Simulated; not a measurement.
# Phonons of Si

Si, hexagonal, space group P6₃/mmc (No. 194); a = 3.802 Å and c = 6.289 Å. The phonons were computed with LDA by density-functional perturbation theory on 3 × 3 × 2 wavevectors, at the computed lattice constants. The density of states is smoothed a little.

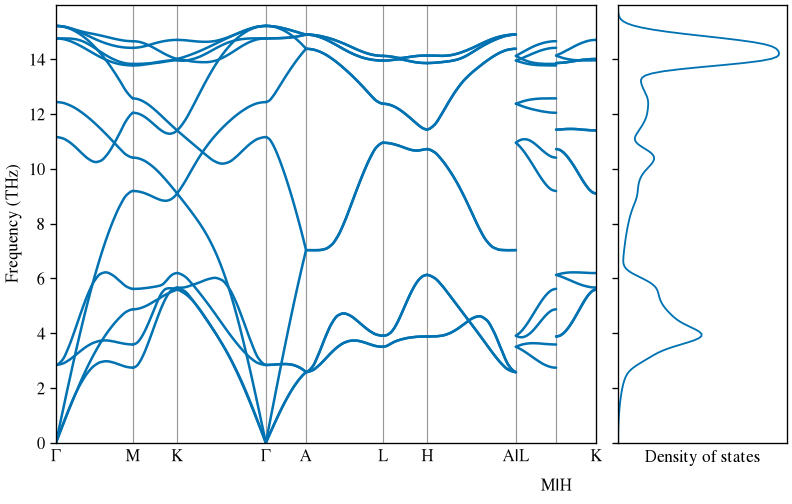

With four atoms in the primitive cell there are 12 branches, three of them acoustic. The highest frequency on these lines is 15.22 THz, at Γ. The density of states peaks near 14.24 THz; half of all modes lie below 10.97 THz. With these modes the heat capacity at 300 K is 80 % of the Dulong–Petit value. The zero-point energy comes to 61 meV per atom.

This is not the usual form of Si, which has the space group Fd3̄m.

Cost of the run (DFPT phonons, LDA, Si, 4 atoms, k-mesh 9×9×6, cutoff 420 eV, q-mesh 3×3×2): 2 min of wall time on 2 threads of AMD EPYC 7R13 (Zen 3), shared host.
